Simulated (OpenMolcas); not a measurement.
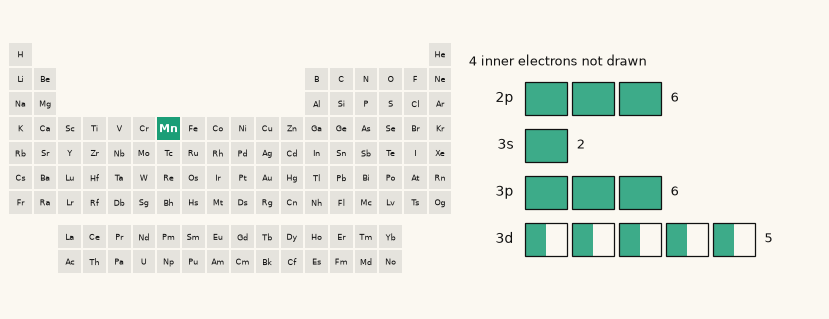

Left, the place of manganese in the periodic table; right, the outer shells of the leading configuration of the lowest level: a box for each of the 2l + 1 orbitals, shaded by the share of the shell that is filled, with the electron count at the right.

## Run report: Mn²⁺, multiconfigurational calculation (part 1 of 2)

- system: Mn²⁺, among 4 point charges of −2.5 e at 1.99 Å, tetrahedron (Td), whose field is part of the energies.
- method: state-averaged CASSCF, active space 5 electrons in the shell 3d, basis ANO-RCC-VDZP, DKH2 scalar Hamiltonian, spin-orbit coupling by RASSI with atomic mean-field integrals (OpenMolcas)

**Output (extracts)**
```
--- SEWARD ---
Basis set label: MN.ANO-RCC...5S4P2D1F.

      Electronic valence basis set:
      ------------------
      Associated Effective Charge  25.000000 au
      Associated Actual Charge     25.000000 au
      Nuclear Model: Point charge

      Shell  nPrim  nBasis  Cartesian Spherical Contaminant
         s      21       5        X
         p      15       4        X
         d      10       2                 X
         f       6       1                 X
                  Relativistic Douglas-Kroll-Hess integrals:
                    - DKH order of Hamiltonian: 2
                    - DKH order of Properties : 0
                  Atomic mean-field integrals
--- RASSCF ---
Wave function specifications:
      -----------------------------

      Number of closed shell electrons          18
      Number of electrons in active shells       5
      Max number of holes in RAS1 space          0
      Max nr of electrons in RAS3 space          0
      Number of inactive orbitals                9
      Number of active orbitals                  5
      Number of secondary orbitals              20
      Spin quantum number                      2.5
      State symmetry                             1
Orbital specifications:
      -----------------------

      Symmetry species                           1
                                                 a
      Frozen orbitals                            0
      Inactive orbitals                          9
      Active orbitals                            5
      RAS1 orbitals                              0
      RAS2 orbitals                              5
      RAS3 orbitals                              0
      Secondary orbitals                        20
      Deleted orbitals                           0
      Number of basis functions                 34
      Number of CSFs                             1
      Number of root(s) required                 1
      Iter CI   SX   CI       RASSCF       Energy    max ROT     max BLB   max BLB  Level Ln srch  Step   QN
          iter iter root      energy       change     param      element    value   shift minimum  type update
 Nr of preliminary CI iterations:   1
      Total energies have been shifted. Add                -1000.00 au
        1   1    7    1  -161.90359755    0.00E+00  -6.50E-02   13  26 1  1.02E-01*  0.38   0.00    SX    NO
        2   1    7    1  -161.93804462   -3.44E-02*  3.68E-02    9  22 1  8.16E-02*  0.47   0.00    SX    NO
        3   1    7    1  -161.94406215   -6.02E-03*  1.07E-02    8  21 1 -3.26E-02*  0.41   0.00    SX    NO
        4   1    7    1  -161.94527389   -1.21E-03*  7.98E-03    9  22 1  1.50E-02*  0.43   0.00    SX    NO
        5   1    6    1  -161.94554719   -2.73E-04* -2.31E-03    7  20 1 -8.75E-03*  0.42   0.81    QN   YES
        6   1    6    1  -161.94562191   -7.47E-05* -2.07E-03    9  22 1 -1.78E-03*  0.42   1.39    QN   YES
        7   1    5    1  -161.94563248   -1.06E-05* -2.23E-04   10  23 1 -2.50E-04*  0.42   1.08    QN   YES
        8   1    5    1  -161.94563273   -2.55E-07* -6.91E-05   10  23 1 -8.45E-05   0.42   1.29    QN   YES
        9   1    4    1  -161.94563276   -2.76E-08* -1.30E-05   14  27 1  1.11E-05   0.42   1.12    QN   YES
       10   1    4    1  -161.94563276   -9.51E-10  -2.49E-06    9  10 1 -2.25E-06   0.42   1.13    QN   YES
      Convergence after 10 iterations
       11   1    4    1  -161.94563276   -2.48E-11  -2.49E-06    7  11 1 -6.09E-07   0.42   1.13    QN   YES
      Natural orbitals and occupation numbers for root  1
      sym 1:   1.000000   1.000000   1.000000   1.000000   1.000000
::    RASSCF root number  1 Total energy:  -1161.94563276
--- RASSCF ---
Wave function specifications:
      -----------------------------

      Number of closed shell electrons          18
      Number of electrons in active shells       5
      Max number of holes in RAS1 space          0
      Max nr of electrons in RAS3 space          0
      Number of inactive orbitals                9
      Number of active orbitals                  5
      Number of secondary orbitals              20
      Spin quantum number                      1.5
      State symmetry                             1
Orbital specifications:
      -----------------------

      Symmetry species                           1
                                                 a
      Frozen orbitals                            0
      Inactive orbitals                          9
      Active orbitals                            5
      RAS1 orbitals                              0
      RAS2 orbitals                              5
      RAS3 orbitals                              0
      Secondary orbitals                        20
      Deleted orbitals                           0
      Number of basis functions                 34
      Number of CSFs                            24
      Number of root(s) required                24
      Iter CI   SX   CI       RASSCF       Energy    max ROT     max BLB   max BLB  Level Ln srch  Step   QN
          iter iter root      energy       change     param      element    value   shift minimum  type update
 Nr of preliminary CI iterations:   1
      Total energies have been shifted. Add                -1000.00 au
        1   1    6    0  -161.76470078    0.00E+00   1.53E-02   12  25 1 -2.30E-02*  0.42   0.00    SX    NO
        2   1    7    0  -161.76626850   -1.57E-03*  3.95E-03    9  20 1 -2.69E-02*  0.39   0.00    SX    NO
        3   1    6    0  -161.76652466   -2.56E-04*  3.21E-03    9  20 1  6.35E-03*  0.41   0.00    SX    NO
        4   1    6    0  -161.76658207   -5.74E-05* -1.50E-03    9  20 1 -5.76E-03*  0.40   0.00    SX    NO
        5   1    6    0  -161.76659657   -1.45E-05* -5.38E-04    9  20 1  2.26E-03*  0.40   0.69    QN   YES
        6   1    5    0  -161.76660166   -5.10E-06*  2.93E-04   13  18 1  1.80E-04*  0.40   1.09    QN   YES
        7   1    5    0  -161.76660194   -2.72E-07*  1.56E-04    9  20 1 -8.67E-05   0.40   1.53    LS   YES
        8   1    5    0  -161.76660197   -3.72E-08* -4.52E-05    9  20 1 -1.07E-04*  0.40   1.00    QN   YES
        9   1    4    0  -161.76660199   -1.57E-08* -1.31E-05   14  27 1  1.82E-05   0.40   1.19    QN   YES
       10   1    3    0  -161.76660199   -6.37E-10  -1.91E-06    9  20 1  4.28E-06   0.40   1.10    QN   YES
      Convergence after 10 iterations
       11   1    3    0  -161.76660199   -1.86E-11  -1.91E-06    9  20 1  1.10E-06   0.40   1.10    QN   YES
      Natural orbitals and occupation numbers for root  1
      sym 1:   0.876838   0.987516   1.423822   0.587489   1.124334
      Natural orbitals and occupation numbers for root  2
      sym 1:   0.669573   1.334388   1.214249   0.783293   0.998498
      Natural orbitals and occupation numbers for root  3
      sym 1:   0.556827   1.096637   1.451085   0.987719   0.907731
::    RASSCF root number  1 Total energy:  -1161.80605959
::    RASSCF root number  2 Total energy:  -1161.80605959
::    RASSCF root number  3 Total energy:  -1161.80605959
::    RASSCF root number  4 Total energy:  -1161.80512255
::    RASSCF root number  5 Total energy:  -1161.80512255
::    RASSCF root number  6 Total energy:  -1161.80512255
::    RASSCF root number  7 Total energy:  -1161.80411723
::    RASSCF root number  8 Total energy:  -1161.80340481
::    RASSCF root number  9 Total energy:  -1161.80340481
::    RASSCF root number 10 Total energy:  -1161.77988019
::    RASSCF root number 11 Total energy:  -1161.77988019
::    RASSCF root number 12 Total energy:  -1161.77988019
::    RASSCF root number 13 Total energy:  -1161.77151651
::    RASSCF root number 14 Total energy:  -1161.77151651
::    RASSCF root number 15 Total energy:  -1161.77151651
::    RASSCF root number 16 Total energy:  -1161.76882591
::    RASSCF root number 17 Total energy:  -1161.76882591
::    RASSCF root number 18 Total energy:  -1161.70989846
::    RASSCF root number 19 Total energy:  -1161.70989846
::    RASSCF root number 20 Total energy:  -1161.70989846
::    RASSCF root number 21 Total energy:  -1161.70822901
::    RASSCF root number 22 Total energy:  -1161.70822901
::    RASSCF root number 23 Total energy:  -1161.70822901
::    RASSCF root number 24 Total energy:  -1161.70775014
--- RASSCF ---
Wave function specifications:
      -----------------------------

      Number of closed shell electrons          18
      Number of electrons in active shells       5
      Max number of holes in RAS1 space          0
      Max nr of electrons in RAS3 space          0
      Number of inactive orbitals                9
      Number of active orbitals                  5
      Number of secondary orbitals              20
      Spin quantum number                      0.5
      State symmetry                             1
Orbital specifications:
      -----------------------

      Symmetry species                           1
                                                 a
      Frozen orbitals                            0
      Inactive orbitals                          9
      Active orbitals                            5
      RAS1 orbitals                              0
      RAS2 orbitals                              5
      RAS3 orbitals                              0
      Secondary orbitals                        20
      Deleted orbitals                           0
      Number of basis functions                 34
      Number of CSFs                            75
      Number of root(s) required                75
      Iter CI   SX   CI       RASSCF       Energy    max ROT     max BLB   max BLB  Level Ln srch  Step   QN
          iter iter root      energy       change     param      element    value   shift minimum  type update
 Nr of preliminary CI iterations:   1
      Total energies have been shifted. Add                -1000.00 au
        1   1    6    0  -161.66031580    0.00E+00  -9.16E-03   12  25 1 -1.37E-02*  0.40   0.00    SX    NO
        2   1    6    0  -161.66085942   -5.44E-04*  2.63E-03    9  20 1 -1.64E-02*  0.38   0.00    SX    NO
        3   1    6    0  -161.66095393   -9.45E-05* -2.06E-03    9  20 1  4.40E-03*  0.39   0.00    SX    NO
        4   1    6    0  -161.66097709   -2.32E-05* -1.04E-03    9  20 1 -3.82E-03*  0.39   0.00    SX    NO
        5   1    6    0  -161.66098350   -6.40E-06* -3.69E-04    9  20 1  1.65E-03*  0.39   0.67    QN   YES
        6   1    5    0  -161.66098604   -2.54E-06*  1.85E-04   13  18 1  1.19E-04*  0.39   1.07    QN   YES
        7   1    5    0  -161.66098615   -1.07E-07*  1.14E-04    9  20 1 -5.40E-05   0.39   1.62    LS   YES
        8   1    5    0  -161.66098617   -1.82E-08*  2.55E-05    9  20 1 -6.58E-05   0.39   1.00    QN   YES
        9   1    4    0  -161.66098617   -5.61E-09   6.01E-06   12  25 1  8.80E-06   0.39   1.15    QN   YES
      Convergence after  9 iterations
       10   1    4    0  -161.66098617   -1.52E-10   6.01E-06    9  20 1  2.16E-06   0.39   1.15    QN   YES
      Natural orbitals and occupation numbers for root  1
      sym 1:   0.656434   1.327744   1.385965   0.661026   0.968832
      Natural orbitals and occupation numbers for root  2
      sym 1:   0.659144   0.970370   1.386030   1.328618   0.655839
      Natural orbitals and occupation numbers for root  3
      sym 1:   0.667689   0.669731   1.390407   1.314548   0.957627
::    RASSCF root number  1 Total energy:  -1161.74674562
::    RASSCF root number  2 Total energy:  -1161.74674562
::    RASSCF root number  3 Total energy:  -1161.74674562
::    RASSCF root number  4 Total energy:  -1161.74651279
::    RASSCF root number  5 Total energy:  -1161.74552721
::    RASSCF root number  6 Total energy:  -1161.74552721
::    RASSCF root number  7 Total energy:  -1161.74552721
::    RASSCF root number  8 Total energy:  -1161.74486517
::    RASSCF root number  9 Total energy:  -1161.74486517
::    RASSCF root number 10 Total energy:  -1161.74486517
::    RASSCF root number 11 Total energy:  -1161.74435622
::    RASSCF root number 12 Total energy:  -1161.74435622
::    RASSCF root number 13 Total energy:  -1161.74416538
::    RASSCF root number 14 Total energy:  -1161.72332995
::    RASSCF root number 15 Total energy:  -1161.72332995
::    RASSCF root number 16 Total energy:  -1161.72332995
::    RASSCF root number 17 Total energy:  -1161.71756113
::    RASSCF root number 18 Total energy:  -1161.71756113
::    RASSCF root number 19 Total energy:  -1161.71370739
::    RASSCF root number 20 Total energy:  -1161.71257117
::    RASSCF root number 21 Total energy:  -1161.71257117
::    RASSCF root number 22 Total energy:  -1161.71257117
::    RASSCF root number 23 Total energy:  -1161.70898346
::    RASSCF root number 24 Total energy:  -1161.70898346
::    RASSCF root number 25 Total energy:  -1161.70898346
::    RASSCF root number 26 Total energy:  -1161.69934111
::    RASSCF root number 27 Total energy:  -1161.69934111
::    RASSCF root number 28 Total energy:  -1161.69934111
::    RASSCF root number 29 Total energy:  -1161.69790487
::    RASSCF root number 30 Total energy:  -1161.69790487
```

(Continued in part 2.) Outcome of the run: converged.

The OpenMolcas run behind this took 29 s on one thread (processor not recorded). Command: `OMP_NUM_THREADS=1 MOLCAS_MEM=1689 MOLCAS_PROJECT=a pymolcas a.inp > a.log`.
